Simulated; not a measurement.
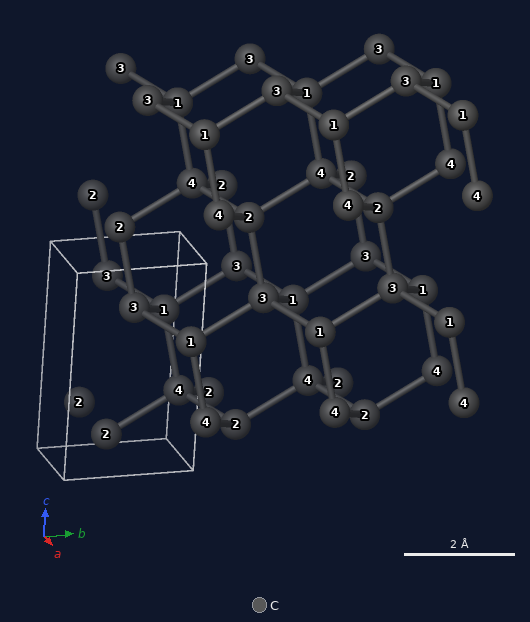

**Figure 1.** The structure (ball-and-stick view of the cell of the calculation, repeated 2 × 3 × 2, seen slightly off an axis; atoms are numbered from 1 in the order of the input). An atom can appear more than once, as a periodic image. Near neighbours in the periodic cell (some may lie outside the picture): C has 4 C at 1.54 Å.

**Single-point calculation, with input and output: C**

The run: single-point calculation of C (Fd-3m, 4 atoms in the cell). Method and program: DFT r2SCAN, scalar-relativistic, plane waves, PAW, no spin polarisation.

The structure derives from an entry of the Crystallography Open Database. It belongs to a series of runs on one base structure; here: the relaxed cell repeated 2 times. Figures and captions count atoms from 1; the log counts them from 0 in places.

## The input
```yaml
crystal:
  lattice:
    - [0.0, -1.7801417069, -1.7801417069]
    - [-1.7801417069, 0.0, -1.7801417069]
    - [1.7801417069, 1.7801417069, -3.5602834138]
  atoms:
    - { symbol: C, position: [0.75, 0.75, 0.75] }
    - { symbol: C, position: [0.25, 0.25, 0.25] }
    - { symbol: C, position: [0.375, 0.375, 0.875] }
    - { symbol: C, position: [0.875, 0.875, 0.375] }
basis:
  ecutwfc: 500
kpoints:
  mp_grid: { grid: [12, 12, 10] }
hamiltonian:
  xc: r2scan
scf:
  occupations: { method: gaussian, width: 0.05 }
output:
  forces: true
  stress: true
  eigenvalues: true
```

Machine: 2 threads of Oxide Virtual Turin-like (Zen 5), 32 GiB of memory available, shared host.

Run as:
```bash
dft run input.yaml --threads 2 --pin off --max-ram 5120MiB --backend cpu --events-out ev --progress --plain --runs-dir out
```

## Log
```
Warning: crystal.symmetry: narrowed to the stabiliser of the k-point mesh — unitary ops 24 → 8; excluded 16 operations that carry a point of the 12×12×10 mesh (shift [0, 0, 0]) off the mesh (the run samples exactly the mesh kpoints.mp_grid names, as under crystal.symmetry.detect: false, and its converged state has the mesh's symmetry, not the crystal's; ε∞, the Born charges and the force constants of a linear response (`dielectric:` by the response, `phonons.method: dfpt`) are averaged over those of the crystal's operations that the state keeps within a tolerance, where `mesh_tensors`, `unaveraged_element` or `gamma_mean_max_change_ev_ang2` stands beside them; a row that `dielectric.field_direction` solves alone is averaged likewise, with nothing beside; a Γ-centred mesh of equal divisions is mapped onto itself by every operation and keeps the whole group, as does a half-shifted one under kpoints.further_shifts: images)
Engine: dft, x86_64-unknown-linux-gnu
Pseudopotentials: kind: paw
Pseudopotential: C, paw, valence charge 4, recommended cutoff 500 eV (meta_gga), C.paw
Functional definition: r2SCAN
  parameter k0 = 0.174
  parameter k1 = 0.065
  parameter a1 = 4.9479
  exchange = r2scan_x(k0 = k0, k1 = k1, a1 = a1)
  correlation = r2scan_c
Crystal: 4 atoms, lattice volume = 22.564 Å³
Basis set: ecut = 500 eV, 555 PW (Γ), exchange–correlation on 80×80×128 points (64 copies of the dense FFT grid, shifted against one another)
Bands: 12, of which v1, the nominal top of the filled ones, is band 8 counted from 1 (7 counted from 0)
Symmetry: 8 space group operations
k-points: 398 of 1440
Non-local potential: C, projectors of the file, l = 0: 2, l = 1: 2, l = 2: 1
PAW form: soft (Blöchl's): semilocal exchange-correlation on the pseudo side does not see the compensation charge
PAW frozen core: C, regenerated for the run's functional (the file was generated under x = pbe(κ = 0.804, μ = 0.2195149727645171), c = pbe(β = 0.06672455060314922))
PAW one-centre angular grid: C, 302 points (default); XC on 239 of its mesh's 2573 points in the sphere
Initial density: superposition of atomic densities (neutral atoms: chi_scale 0, normalization atom), corrected by the library's trained network
Initial wavefunctions: pseudopotential atomic-orbital guess
Functional: x = r2scan, c = r2scan; τ floored in thin density (d = 2e-4 eV/Å³)
SCF iter   1: F=—  HF=-1006.110564 eV  |F-HF|=—  |Δ(HF+E_count)|=         —  Δρ=8.85e-3  dr2=4.75e-3  dr2_τ=7.74e-1  ethr=1.77e-3  ⟨swp⟩=5.8  Hψ=28337  notcnv=0
preconditioner: auto → none  [insulator: Δε(μ)=4.340 eV  Ē_g=18.206 eV  σ=0.050 eV  W_gap=1.00  n_scr=2 (ndim 8)  ℏωp=31.3 eV  f_vac=0.000  D(μ)=0.00/eV (n_scr^D=0)  ε∞_Penn≈3.9]
SCF iter   2: F=—  HF=-1006.222946 eV  |F-HF|=—  |Δ(HF+E_count)|=   1.12e-1  Δρ=5.59e-3  dr2=1.95e-3  dr2_τ=1.18e-4  ethr=2.97e-5  ⟨swp⟩=2.0  Hψ=12741  notcnv=0
SCF iter   3: F=—  HF=-1006.222994 eV  |F-HF|=—  |Δ(HF+E_count)|=   4.83e-5  Δρ=1.92e-3  dr2=2.52e-4  dr2_τ=3.40e-5  ethr=1.22e-5  ⟨swp⟩=2.0  Hψ=7742  notcnv=0
SCF iter   4: F=—  HF=-1006.223057 eV  |F-HF|=—  |Δ(HF+E_count)|=   6.34e-5  Δρ=4.07e-4  dr2=1.12e-5  dr2_τ=7.20e-7  ethr=1.57e-6  ⟨swp⟩=1.9  Hψ=7302  notcnv=0
SCF iter   5: F=—  HF=-1006.223062 eV  |F-HF|=—  |Δ(HF+E_count)|=   4.80e-6  Δρ=9.89e-5  dr2=6.72e-7  dr2_τ=6.57e-8  ethr=7.02e-8  ⟨swp⟩=1.3  Hψ=5466  notcnv=0
SCF iter   6: F=-1006.223063 eV  HF=-1006.223063 eV  |F-HF|=2.43e-9  |Δ(HF+E_count)|=   3.39e-7  Δρ=7.66e-6  dr2=4.04e-9  dr2_τ=5.60e-10  ethr=6.25e-10  ⟨swp⟩=5.9  Hψ=23567  notcnv=0
SCF 1 converged in 6 iterations: F = -1006.223063 eV  dr2 = 4.04e-9
  greatest PAW one-centre occupation: 0.659 electrons in one spin orbital (limit 2), on the C atom at site 3 (counted from 0), in its partial waves of l = 0
SCF converged after 6 iterations
Free energy (F): -1006.223063 eV
Harris-Foulkes:  -1006.223063 eV  (|F-HF|=2.43e-9)
Internal energy: -1006.223063 eV  (E = F + TS)
E sigma→0 (E₀):  -1006.223063 eV
Fermi energy:    15.585727 eV
--- Per-component energies (eV) ---
  E_band       = 61.556855
  E_kinetic    = 369.038459
  E_local      = -241.504227  (includes V_loc(G=0)·N_el)
  E_nonlocal   = 105.174156
  E_hartree    = 53.211344
  E_xc         = -191.923047
  E_vxc        = -265.217384  (∫ρ·V_xc dr)
  E_paw        = -402.935885  (= ΣΔE_a)
  E_vpaw       = -26.350861  (= ΣTr[D̂ρ^β])
  E_aug_tail   = 0.000017  (compensation charges beyond the density's cutoff)
  E_vtau       = 13.994242  (kinetic-family band-sum trace: ∫τ·v_τ [+ j·A + Jᵃ·Aᵃ] dr)
  E_ewald      = -697.184785
  E_core_change = -0.099095  (= ΣΔE_core)
  E_smearing   = -0.000000  (= −TS)
  E_closure    = 0.000000  (closes the sum)
  Σ components = -1006.223063   (vs F -1006.223063, Δ=0.00e0)
--- Forces (eV/Å), atoms counted from 1 ---
  atom   1  C      0.00001486     0.00001486    -0.00001406
  atom   2  C      0.00001486     0.00001486    -0.00001406
  atom   3  C     -0.00001486    -0.00001486     0.00001406
  atom   4  C     -0.00001486    -0.00001486     0.00001406
  max |Σ_I F_I| component: 5.55e-17 eV/Å
--- Stress (GPa, compression-positive) ---
        0.003903      -0.000336       0.000335
       -0.000336       0.003903       0.000335
        0.000335       0.000335       0.004129
  P = ⅓ Tr σ = 0.0040 GPa (0.040 kbar)
--- Band table (eV; the first three rows and the last of 398) ---
  k-point 0: bands = ["-9.3611", "-3.3856", "-0.7018", "10.4022", "10.4022", "13.3869", "13.3869", "13.3869", "19.2824", "19.2824", "19.2824", "22.3265"]
  k-point 1: bands = ["-9.2885", "-3.9255", "-0.0410", "10.4489", "10.4489", "12.8659", "13.2547", "13.2547", "19.4552", "19.4552", "19.6037", "22.3207"]
  k-point 2: bands = ["-9.0711", "-4.9080", "1.3018", "10.5883", "10.5883", "11.5905", "12.9098", "12.9098", "19.9099", "19.9099", "20.2903", "22.2900"]
  k-point 397: bands = ["-3.0686", "-3.0686", "1.9227", "1.9227", "6.2309", "6.2309", "8.2080", "8.2080", "19.8074", "19.8074", "25.4814", "25.4814"]
```

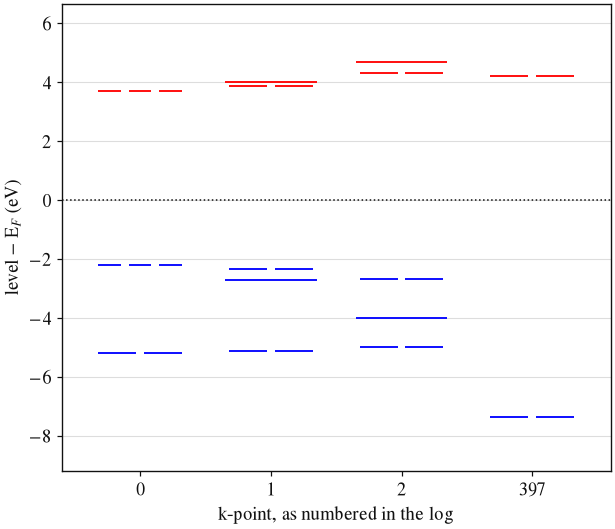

**Figure 2.** Kohn–Sham levels near the Fermi level (dotted) at the few k-points that the log prints; levels within 0.02 eV of each other stand side by side. Among these points the highest filled and lowest empty levels are 5.90 eV apart; the gap on the full mesh, 4.40 eV, has an edge at a point that isn't printed.

## Summary

- outcome: converged
- space group (tolerance 0.01 Å): Fd-3m (227)
- electrons treated: 16
- free energy: −1006.2231 eV
- Fermi energy: 15.586 eV
- gap on the k-point mesh: 4.40 eV
- pressure: 0.00 GPa
- largest force (length of the vector): under 0.001 eV/Å
- wall time: 3.8 s (CPU time 7.2 s)
- peak memory: 0.48 GiB

Warnings of the run: the k-point mesh lowers the symmetry that the run can use.
